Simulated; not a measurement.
# Bands by layer and vacuum level of monolayer T-MnI2, part 2 of 3

Aim: the bands that angle-resolved photoemission would see on monolayer T-MnI2, and the vacuum level. Spin–orbit coupling is left out of the bands unless a step names it.

DFT, PBEsol, plane-wave PAW, default files, scalar-relativistic.

So far, gap on the k-mesh (eV): step 3 (relaxation) 1.08.

## 4. Layer-resolved bands, DOS and potential

The main run: bands along the zone's path, the projected DOS and the planar potential.

The input, input.yaml:

```yaml
crystal:
  lattice:
    - [4.1600000001, 0.0, 0.0]
    - [-2.0800000001, 3.6026656799, 0.0]
    - [0.0, 0.0, 18.41]
  atoms:
    - { symbol: I, position: [0.3333333333, 0.6666666667, 0.5863359057] }
    - { symbol: Mn, position: [0.0, 0.0, 0.5], spin: 4.0 }
    - { symbol: I, position: [0.6666666667, 0.3333333333, 0.4136640943] }
magnetization:
  spin_polarized: true
kpoints:
  mp_grid: { grid: [6, 6, 1] }
scf:
  occupations: { method: fermi_dirac, width: 0.02 }
  n_extra_bands: 8
hamiltonian:
  xc: pbesol
  pseudopotentials: { kind: paw }
output:
  forces: true
  write_potential: true
  volumetric_format: []
  efg: { contact_densities: true }
  dos:
    projected: true
    de: 0.05
    e_range: [-30, 12]
    method: { smearing: { sigma: 0.12, scheme: gaussian } }
  eigenstates:
    kpoints:
      - [0.33333333, 0.33333333, 0.0]
      - [0.31666667, 0.31666667, 0.0]
      - [0.3, 0.3, 0.0]
      - [0.28333333, 0.28333333, 0.0]
      - [0.26666667, 0.26666667, 0.0]
      - [0.25, 0.25, 0.0]
      # [... 40 more points ...]
      - [0.36666667, 0.26666667, 0.0]
      - [0.35, 0.3, 0.0]
    e_range: [-8.0, 6.0]
    unfold:
      supercell_matrix: [[1, 0, 0], [0, 1, 0], [0, 0, 1]]
      layers:
        axis: 3
        edges: [0.196391, 0.435248, 0.467409, 0.532591, 0.564752, 0.803609]
```

Launch:

```
$ dft run input.yaml --threads 4 --pin off --max-ram 12288MiB --backend cpu --events-out ev --progress --plain --runs-dir out
```

Numbers of over 12 decimals in the logs are rounded to 6 here.

The log of the run:

```text
[...]
I: output.efg is read without spin–orbit coupling, which moves field gradients at and beside such atoms by some per cent and up to a factor of two; PAW files take it under magnetization.noncollinear and magnetization.spin_orbit
[...]
Crystal: 3 atoms, lattice volume = 275.912 Å³
Basis set: ecut = 420 eV, 5311 PW (Γ), exchange–correlation on 60×60×250 points (8 copies of the dense FFT grid, shifted against one another)
Bands: 33, of which v1, the nominal top of the filled ones, is band 25 counted from 1 (24 counted from 0)
Symmetry: 12 space group operations
[...]
k-points: 7 of 36
[...]
Starting moments: Σ|m| = 4 μB on 1 of 3 sites
[...]
SCF iter  11: F=-18734.303242 eV  HF=-18734.303242 eV  |F-HF|=6.84e-10  |Δ(HF+E_count)|=   1.16e-9  Δρ=2.99e-7 (↑2.99e-7 ↓1.22e-7)  dr2=7.53e-10  dr2_m=3.01e-11  M=5.000 μB ∫|m|=5.001 μB  ethr=1.00e-12  ⟨swp⟩=6.6  Hψ=2416  notcnv=0
SCF 1 converged in 11 iterations: F = -18734.303242 eV  dr2 = 7.53e-10
[...]
SCF converged after 11 iterations
an eigenvalue changed by more than its tolerance at an iteration that met the thresholds in force, so the SCF went on 2 times, its first undamped step at iteration 10: the last check found none over its tolerance
Magnetization: 5.0000 μB (27.0000 up, 22.0000 down)
Absolute magnetization: 5.0006 μB (∫|ρ↑−ρ↓|, with the PAW one-centre terms)
[...]
Per-site moments (μB) at R_I (Å): [(0.103896, 1.188033), (4.429073, 1.188033), (0.103896, 1.188033)]
Free energy (F): -18734.303242 eV
[...]
Internal energy: -18734.303242 eV  (E = F + TS)
E sigma→0 (E₀):  -18734.303242 eV
Fermi energy:    -0.504194 eV
[...]
--- Forces (eV/Å), atoms counted from 1 ---
  atom   1  I     -0.00000000     0.00000000     0.04017420
  atom   2  Mn     0.00000000    -0.00000000     0.00000000
  atom   3  I      0.00000000    -0.00000000    -0.04017420
  max |Σ_I F_I| component: 3.47e-18 eV/Å
--- PAW observables at the nuclei: V_zz in 10²¹ V/m², potentials from the cell's mean, atoms counted from 1 ---
  atom   1  I  V_zz =    -9.038471   η = 0.0000   by run symmetry: allowed
            electrostatic potential = -8878.989773 V   contact ρ = 1601681.786474 e/Å³   contact ρ_s (e/Å³): all electrons +3.454011, valence +3.450051
  atom   2  Mn V_zz =    +0.261808   η = 0.0000   by run symmetry: allowed
[...]
atom   3  I  V_zz =    -9.038471   η = 0.0000   by run symmetry: allowed
[...]
--- Band table (eV; the first three rows and the last of 14) ---
  k-point 0 ↑: bands = [... 21 lower, -3.2748, -2.6151, -2.1367, -2.1367, -1.0403, -1.0403, 2.0727, 2.7381, ... 4 higher]
  k-point 1 ↑: bands = [... 21 lower, -3.4761, -2.6604, -2.4672, -2.3461, -1.7004, -1.1313, 2.7505, 3.4207, ... 4 higher]
  k-point 2 ↑: bands = [... 21 lower, -3.5535, -3.3291, -2.9098, -2.8888, -1.5926, -1.1962, 2.0934, 3.6428, ... 4 higher]
  k-point 6 ↓: bands = [... 21 lower, -3.0007, 0.4679, 0.6937, 0.6937, 1.2269, 1.2269, 3.6534, 5.2333, ... 4 higher]
```

Wall time 7.1 s (4 threads of Intel Xeon 6975P-C (Granite Rapids), shared host); peak memory 0.84 GiB; 25 s of CPU time.

This step gave:

| Item | Value |
| --- | --- |
| free energy | -18734.3032 eV |
| zero of energy | valence-band maximum |
| share of occupied states in no projected shell | 0.0093 of the occupied states in the window |

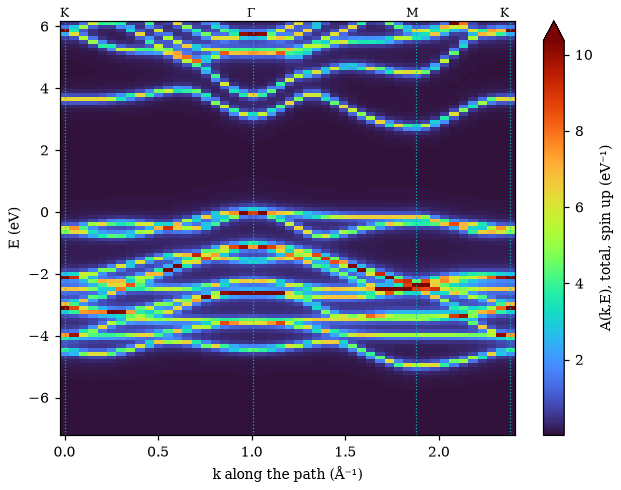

A(k,E), total, spin up over k along the path and E. Zero: valence-band maximum.

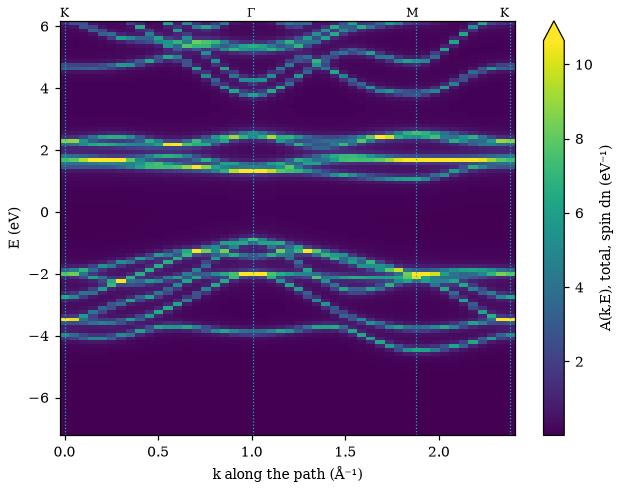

A(k,E), total, spin dn over k along the path and E. Zero: valence-band maximum.

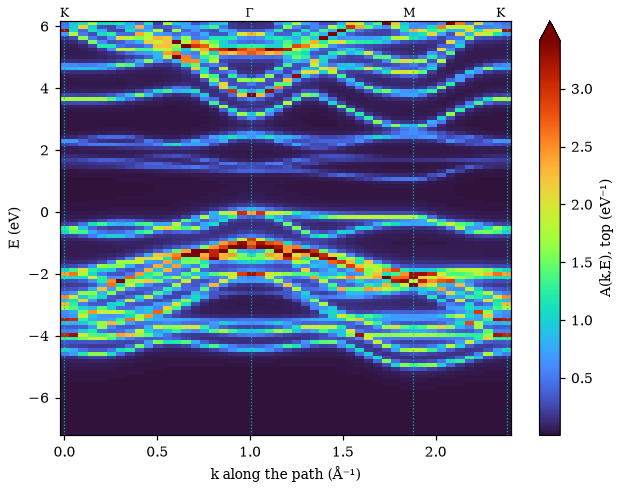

A(k,E), top over k along the path and E. Zero: valence-band maximum.

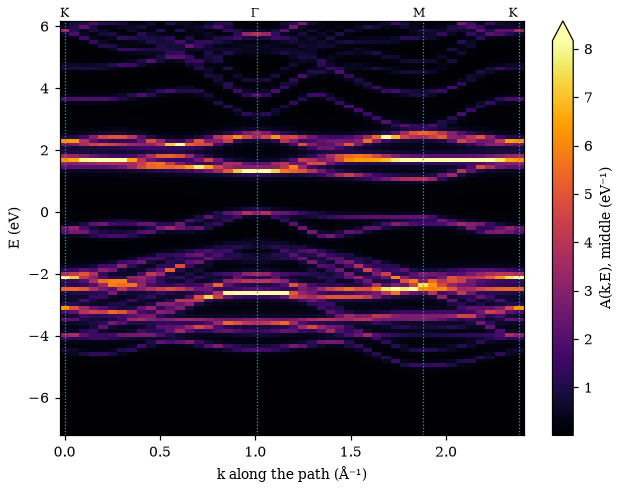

A(k,E), middle over k along the path and E. Zero: valence-band maximum.

Peaks of A(k,E) at the labelled points: for each region the eleven nearest the zero at most, each over 6 % of that point's highest, and the highest may be left out; weight and spread sum the levels within three half widths or 0.3 eV, so near peaks share levels. Peaks of the spectral function, the first 40 of 99 rows:

```tsv
point	weight on	E (eV)	A (1/eV)	weight near the peak	rms spread of levels (eV)
K	total	-3.5	13.16	2	0
K	total	-3.12	13.45	3	0.08
K	total	-2.96	7.991	4	0.165
K	total	-2.72	7.25	3	0.191
K	total	-2.5	6.991	2	0.118
K	total	-2.1	14.29	4	0.07
K	total	-1.96	14.35	4	0.07
K	total	-0.58	12.79	2	0
K	total	1.52	6.932	3	0.106
K	total	1.74	13.14	3	0.106
K	total	2.28	12.5	2	0
K	top	-4	4.602	0.728	0.008
K	top	-3.5	3.737	0.575	0
K	top	-3.12	1.936	0.627	0.083
K	top	-2.96	2.643	1.001	0.161
K	top	-2.72	2.521	0.757	0.124
K	top	-2.08	1.392	0.713	0.057
K	top	-1.96	3.727	0.713	0.057
K	top	-0.58	2.761	0.432	0
K	top	1.74	0.345	0.085	0.111
K	top	2.28	0.914	0.146	0
K	top	3.66	1.695	0.266	0
K	middle	-4	4.956	0.782	0.006
K	middle	-3.5	2.555	0.37	0
K	middle	-3.12	7.747	1.266	0.03
K	middle	-2.5	5.185	0.837	0.048
K	middle	-2.1	9.824	1.933	0.059
K	middle	-1.96	4.044	1.933	0.059
K	middle	-0.58	5.296	0.828	0
K	middle	1.52	5.269	2.462	0.104
K	middle	1.74	11.18	2.462	0.104
K	middle	2.28	8.971	1.434	0
K	middle	3.66	1.85	0.287	0
Γ	total	-2.6	13.04	2	0
Γ	total	-2.22	7.04	3	0.113
Γ	total	-2	12.94	3	0.113
Γ	total	-1.56	7.534	2	0.065
Γ	total	-1.44	7.746	2	0.065
Γ	total	-1.1	13.83	4	0.079
Γ	total	-0.94	13.98	4	0.079
```

The DOS has structure finer than the step of the table below, so its rows give means over 1 eV, whole bins alone (the curve runs from -14.9 to 5.31 eV). Peaks (eV: height): total -12.2: 8.16, -3.5: 6.46, -2.3: 7.37, 1.7: 6.93; I 5p -4.0: 3.67, -3.5: 3.47, -2.7: 2.82, -2.2: 4.72; Mn 3d -3.5: 2.85, -2.5: 4.26, 1.7: 6.50, 2.3: 3.70; I 5s -12.2: 7.95; Mn 4s -4.2: 0.507, 3.4: 0.793, 3.8: 0.928, 4.4: 0.843.

* holds the states left over by the projection beside any projected weight of its own. The DOS by E, zero at the valence-band maximum; means over each step; values in states/eV/cell:

```tsv
E (eV)	total	I 5p	Mn 3d	I 5s	Mn 4s	Mn 4p*
-14	0	0	0	0	0	0
-13	0.971	0.0113	0.00151	0.848	0.109	3.2e-4
-12	3.03	0.0151	0.0379	2.94	0.0344	0.00115
-11	0	0	0	0	0	0
-10	0	0	0	0	0	0
-9	0	0	0	0	0	0
-8	0	0	0	0	0	0
-7	0	0	0	0	0	0
-6	0	0	0	0	0	0
-5	0.552	0.363	0.0512	0.00987	0.124	0.00368
-4	3.43	2.41	0.660	0.0641	0.261	0.0414
-3	4.31	2.17	2.02	0.0190	0.0398	0.0568
-2	5.65	3.57	1.96	0.0148	0.0320	0.0714
-1	1.91	1.53	0.355	0.00561	0.00106	0.0242
0	1.15	0.787	0.352	0.00443	4.5e-4	0.00549
1	1.05	0.0230	0.947	0.00224	0.0154	0.0614
2	3.69	0.358	3.19	0.0128	0.0186	0.102
3	0.817	0.191	0.212	0.0125	0.277	0.125
4	1.25	0.230	0.0217	0.0304	0.493	0.476
```

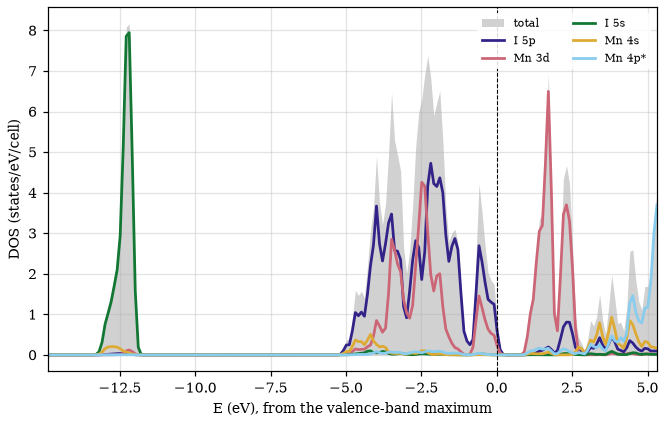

DOS, plotted against E.

This run's widths, added to any smearing of the DOS itself: Gaussian 0.3 eV, Lorentzian 0.05 eV plus 0.03 an eV of depth. Intensity against binding energy, zero at the valence-band maximum; values in % of the maximum within 13 eV:

```tsv
binding energy (eV)	21.2 eV	100 eV	1486.7 eV	5414.7 eV	9251.7 eV
-1	0.557	0.370	0.613	0.458	0.364
0	17.1	10.2	17.8	13.1	10.1
1	17.0	5.68	18.8	15.0	11.7
2	94.7	60.9	97.6	70.6	54.6
3	51.1	47.0	49.5	32.4	24.9
4	53.1	22.8	60.8	47.6	37.4
5	6.89	2.65	8.52	6.81	5.39
6	0.782	0.461	1.03	0.836	0.695
7	0.370	0.249	0.628	0.556	0.491
8	0.223	0.173	0.584	0.570	0.531
9	0.150	0.149	0.745	0.786	0.760
10	0.109	0.178	1.32	1.46	1.45
11	0.0825	0.401	3.97	4.50	4.49
12	-	5.44	59.4	68.0	68.0
13	-	2.01	24.1	27.4	27.2
14	-	0.254	2.69	3.05	3.04
```

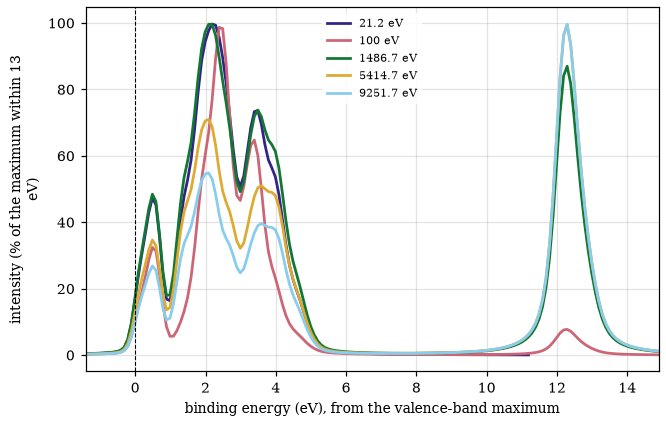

Intensity, plotted against binding energy.

Maxima picked by a test of local sharpness, so broad peaks and shoulders can be missing; peaks within 0.45 eV of a curve's cut are left out. Valence peaks, by row:

```tsv
photon energy (eV)	binding energy (eV)	height (% of the maximum within 13 eV)	main shell	its share (%)
21.2	3.464	74.21	I 5p	64.34
21.2	2.214	100	I 5p	66.05
21.2	0.5139	47.83	I 5p	71.31
100	12.26	7.822	I 5s	82.13
100	3.364	65.09	Mn 3d	94.71
100	2.414	100	Mn 3d	96.1
100	0.5139	32.92	Mn 3d	92.18
1487	12.26	87.37	I 5s	98.44
1487	3.464	73.83	I 5p	75.43
1487	2.164	100	I 5p	79.62
1487	0.5139	48.91	I 5p	81.32
5415	12.26	100	I 5s	99.16
5415	3.564	51.11	I 5p	94.01
5415	2.064	71.16	I 5p	97.11
5415	0.5139	34.94	I 5p	96.38
9252	12.26	100	I 5s	99.34
9252	3.564	39.66	I 5p	94.56
9252	2.064	55.01	I 5p	98.05
9252	0.5139	27.07	I 5p	97.11
```

From the valence-band maximum. The planar mean, electrostatic potential by z:

```tsv
z (Å)	planar mean, electrostatic potential (eV)
0	5.46
1	5.46
2	5.46
3	5.46
4	5.46
5	5.44
6	5.01
7	-0.496
8	-2.18
9	-5.10
10	-2.77
11	-1.03
12	3.91
13	5.39
14	5.46
15	5.46
16	5.46
17	5.46
18	5.46
```

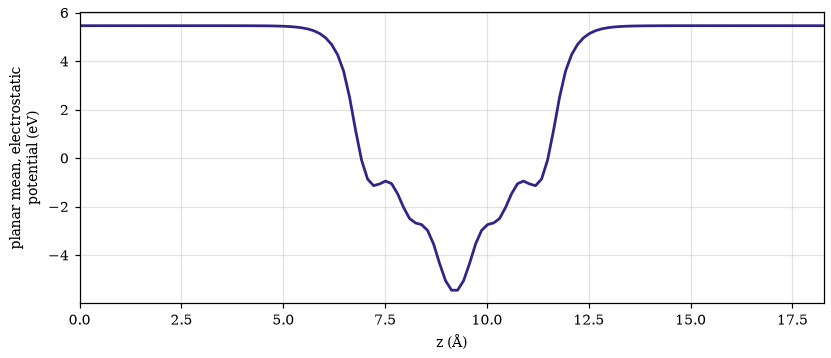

Planar mean, electrostatic potential against z.

Shapes are the site's partial DOS without matrix elements, which overweights lines from ligand s bands. Intensity, Mn L-alpha against emission energy less the core level's binding energy, zero at the valence-band maximum; read off at these points:

```tsv
emission energy less the core level's binding energy (eV)	intensity, Mn L-alpha (% of the unpolarised maximum)
-14.0	0.180
-13.0	0.472
-12.0	1.24
-11.0	0.354
-10.0	0.325
-9.0	0.406
-8.0	0.569
-7.0	0.890
-6.0	1.67
-5.0	5.69
-4.0	31.0
-3.0	73.4
-2.4	99.6
-2.0	73.5
-1.0	18.0
-0.5	29.1
0.0	15.5
1.0	1.90
```

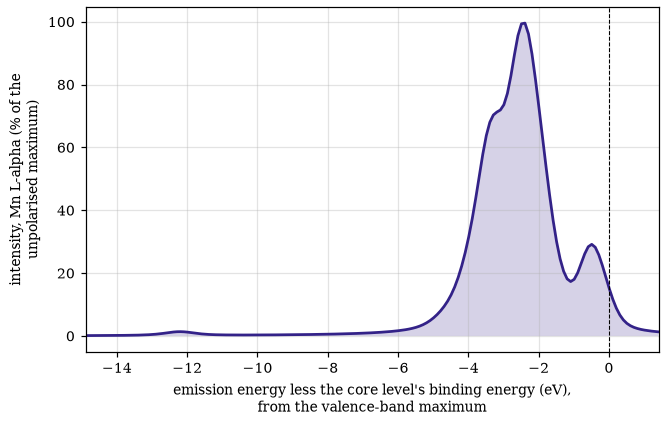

Intensity, Mn L-alpha against emission energy less the core level's binding energy.

The broadened DOS, unweighted empty DOS by E, zero at the valence-band maximum; read off at these points:

```tsv
E (eV)	broadened DOS, unweighted empty DOS (states/eV/cell)
0.00	5.8e-6
0.50	0.0151
1.00	0.804
1.50	3.62
1.66	4.02
2.00	3.01
2.50	2.48
3.00	0.593
3.50	1.02
4.00	1.15
4.50	1.75
```

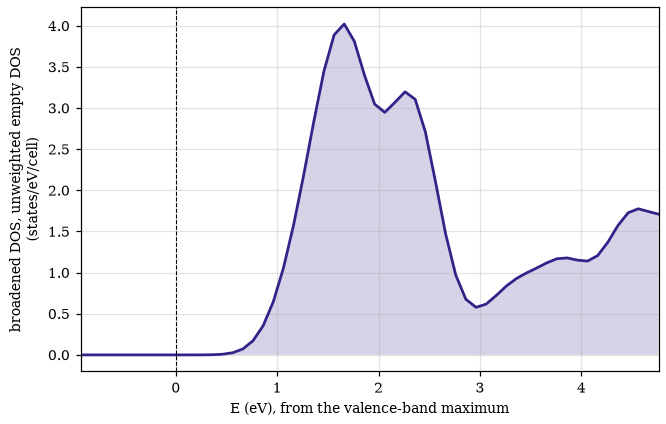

Broadened DOS, unweighted empty DOS against E.

Recipe: projected DOS times atomic cross section and asymmetry factor (unpolarised light, 45° from the beam), occupied states only, Fermi edge at 20 K, a Lorentzian width of 0.05 eV growing by 0.03 eV per eV of binding energy, and a resolution of 0.3 eV. Each atom is damped by exp[−depth/(λ cos θ)], θ = 45° from the normal, λ from the universal curve. Curves are cut 10 eV under the photon energy, above any shell that the free atom's threshold puts out of reach, or at the lower edge of the window: 11.2 eV at 21.2 eV, 14.9 eV at 100 eV, 14.9 eV at 1486.7 eV, 14.9 eV at 5414.7 eV and 14.9 eV at 9251.7 eV. A star in tables and legends marks shells that hold the states left over by the projection (0.9 % of the filled ones), a stand-in for orbitals that the files don't project on. Matrix elements of the solid and inelastic losses aren't modelled, nor non-dipole terms, which matter above 3 keV.

Share of each shell in the spectrum's area (%), by photon energy:

```tsv
shell	21.2 eV	100 eV	1486.7 eV	5414.7 eV	9251.7 eV
I 5s	0.0	3.8	26.1	36.3	42.6
I 5p	71.6	7.4	59.8	61.2	55.8
Mn 3d	28.3	88.4	12.8	1.2	0.4
```

Cross sections used, in Mb an electron:

```tsv
shell	21.2 eV	100 eV	1486.7 eV	5414.7 eV	9251.7 eV
I 5s	-	0.046	9.6e-4	8.5e-5	2.8e-5
I 5p	1.9	0.024	7.5e-4	4.8e-5	1.2e-5
Mn 3d	1.2	0.71	2.8e-4	1.6e-6	1.6e-7
```

(Part 2 of 3 ends here.)

[Logs are printed without paths, hosts, clocks, repeated set-up lines and the standing remarks that a program may print on its own settings, such as how far it seeks lower states.]

[Hosts, paths, dates, database ids (printed as entryN), source tags and the programs' standing remarks are cut or masked in the printed files.]

[Maps of the electrostatic potential energy from the program leave out the sawtooth potential of an applied field or a dipole correction, so their vacuum need not be flat; work functions include it.]
